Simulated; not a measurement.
**Single-point calculation, with input and output: CHBNSi**

CHBNSi, multiplicity 2, computed with UKS PBE-D4/def2-TZVPP.

The geometry comes from this level: PBE0-D4/def2-TZVP.

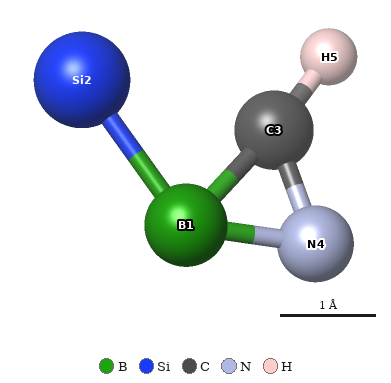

The structure (ball-and-stick view, seen at a tilt; atoms are numbered from 1 in the order of the input).

Input
```yaml
crystal:
  periodic: [false, false, false]
  atoms:
    - {symbol: B, position_ang: [-1.067932, 0.030015, 0.295155]}
    - {symbol: Si, position_ang: [-0.077664, -1.174184, 1.369086]}
    - {symbol: C, position_ang: [0.361574, 0.140992, -0.273116]}
    - {symbol: N, position_ang: [-0.614065, 0.852918, -0.787588]}
    - {symbol: H, position_ang: [1.398088, 0.150260, -0.603536]}
basis:
  gaussian: {orbitals: def2-TZVPP}
magnetization: {spin_polarized: true, initial_magnetization: 1}
hamiltonian: {xc: pbe, dispersion: d4}
```

Command:
```bash
dft run in.yaml --threads 2 --pin off --events-out ev --progress --plain --max-ram 4352MiB
```

What the program printed
```
Functional definition: PBE
  name "PBE"
  cite "Perdew, Burke & Ernzerhof, Phys. Rev. Lett. 77, 3865 (1996) doi:10.1103/PhysRevLett.77.3865"
  parent pbe
  parameter kappa = 0.804
  parameter beta = 0.06672455060314922
  exchange = pbe_x(kappa = kappa, mu = beta*pi^2/3)
  correlation = pbe_c(beta = beta)
851 factors; their error is unknown
mean field evaluation 1: about -11071.8611 eV, gradient 5.3e1 eV
mean field evaluation 2: about -10868.9272 eV, gradient 1.6e2 eV
mean field evaluation 4: about -11079.7721 eV, gradient 3.8e1 eV
mean field evaluation 8: about -11086.6572 eV, gradient 5.1e-1 eV
mean field evaluation 16: about -11086.6321 eV, gradient 9.0e-4 eV
mean field -11086.63206327 eV, -407.4262135362 hartree, gradient 2.2e-5 eV, S^2 0.757535; 0 other end points of the search recorded, 0 dependent functions left out
reference -11086.63209671 eV, -407.4262147650 hartree; 17, 16 occupied and 132, 133 virtual orbitals, 851 factors
Total energy: -11086.74838013 eV, -407.4304881020 hartree
```

Key numbers

- outcome: converged
- total energy: −11086.7484 eV
- mean-field energy: −11086.6321 eV
- dispersion energy: −0.1163 eV
- ⟨S²⟩: 0.758
- SCF solution under orbital rotations: stable
- hardware: 2 threads of Arm Neoverse V1, 23 GiB of memory available, shared host
- wall time: 2.7 s (CPU time 5.2 s)
- peak memory: 0.17 GiB
